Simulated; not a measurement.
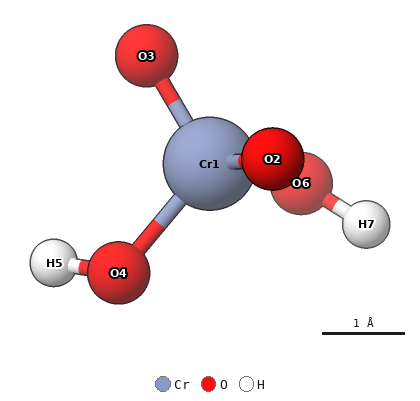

**Figure 1.** The input geometry (ball-and-stick view, seen at a tilt; atoms are numbered from 1 in the order of the input). Sticks mark near contacts.

## CrH2O4 (charge −1): single-point calculation

CrH2O4 (CrO2(OH)2), charge −1, multiplicity 2, computed with UKS PBE0-D4/def2-TZVPD.

The geometry comes from this level: PBE-D4/def2-SVP.

**Input**
```yaml
crystal:
  periodic: [false, false, false]
  atoms:
    - {symbol: Cr, position_ang: [0.294459, 0.081130, 0.247642]}
    - {symbol: O, position_ang: [0.170209, 0.030974, 1.806764]}
    - {symbol: O, position_ang: [1.734669, 0.494072, -0.204184]}
    - {symbol: O, position_ang: [-0.875738, 1.247333, -0.341652]}
    - {symbol: H, position_ang: [-0.609753, 1.675763, -1.182034]}
    - {symbol: O, position_ang: [-0.043104, -1.500490, -0.431260]}
    - {symbol: H, position_ang: [-0.670743, -2.028793, 0.104725]}
basis:
  gaussian: {orbitals: def2-TZVPD, initial_orbitals: start.molden}
total_charge: -1
magnetization: {spin_polarized: true, initial_magnetization: 1}
hamiltonian: {xc: pbe0, dispersion: d4}
scf: {omitted_lower_state_checks: [starts]}
output: {orbitals: {seedname: orbitals}}
```

Run on 4 threads of Arm Neoverse V1, 95 GiB of memory available, shared host.

Launched with:
```bash
dft run in.yaml --threads 4 --pin off --events-out ev --progress --plain --max-ram 3916MiB
```

**Log**
```
Functional definition: PBE0
  name "PBE0"
  cite "Adamo & Barone, J. Chem. Phys. 110, 6158 (1999) doi:10.1063/1.478522"
  cite "Perdew, Burke & Ernzerhof, Phys. Rev. Lett. 77, 3865 (1996) doi:10.1103/PhysRevLett.77.3865"
  parent pbe
  parameter a = 0.25
  parameter kappa = 0.804
  parameter beta = 0.06672455060314922
  exchange = (1 - a)*pbe_x(kappa = kappa, mu = beta*pi^2/3) + a*exact_x
  correlation = pbe_c(beta = beta)
these checks for a lower state are left out or cut short: starts
1334 factors; their error is unknown
mean field evaluation 1: about -36628.9442 eV, gradient 1.4e2 eV
mean field evaluation 2: about -36634.3415 eV, gradient 6.5e0 eV
mean field evaluation 4: about -36634.8293 eV, gradient 2.4e-2 eV
mean field evaluation 8: about -36634.9280 eV, gradient 6.8e-5 eV
mean field evaluation 16: about -36634.9280 eV, gradient 2.7e-5 eV
mean field -36634.92798729 eV, -1346.3087714869 hartree, gradient 2.7e-6 eV, S^2 0.766611; 0 other end points of the search recorded, 0 dependent functions left out
reference -36634.92803080 eV, -1346.3087730858 hartree; 30, 29 occupied and 196, 197 virtual orbitals, 1334 factors
Total energy: -36635.08038181 eV, -1346.3143718821 hartree
Checks for a lower state left out: starts
```

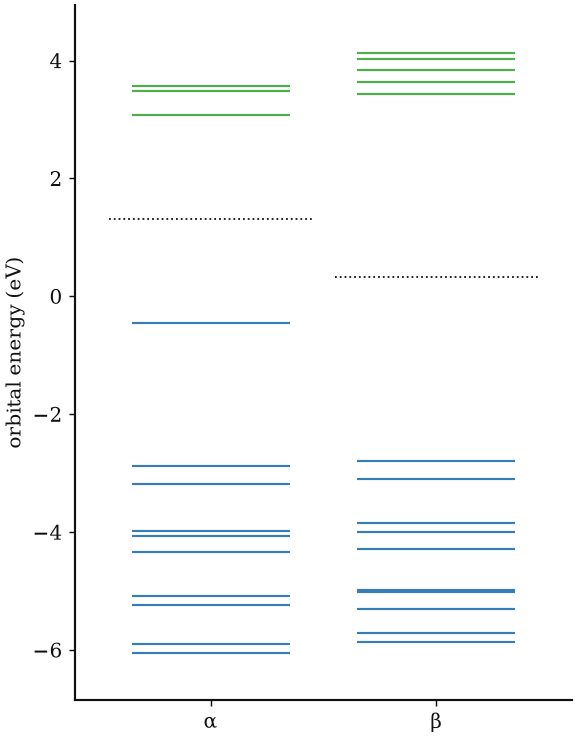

**Figure 2.** Orbital energies near the frontier for α and β spins; the dotted line parts filled from empty levels, and levels within 0.02 eV of each other stand side by side. α: highest filled −0.46 eV, lowest empty 3.07 eV, 3.53 eV apart; β: highest filled −2.79 eV, lowest empty 3.44 eV, 6.23 eV apart.

**Summary**

- outcome: converged
- total energy: −36635.0804 eV
- mean-field energy: −36634.9280 eV
- dispersion energy: −0.1524 eV
- ⟨S²⟩: 0.767
- SCF solution under orbital rotations: stable
- HOMO (either spin): −0.46 eV
- LUMO (either spin): 3.07 eV
- wall time: 22 s (CPU time 84 s)
- peak memory: 1.1 GiB
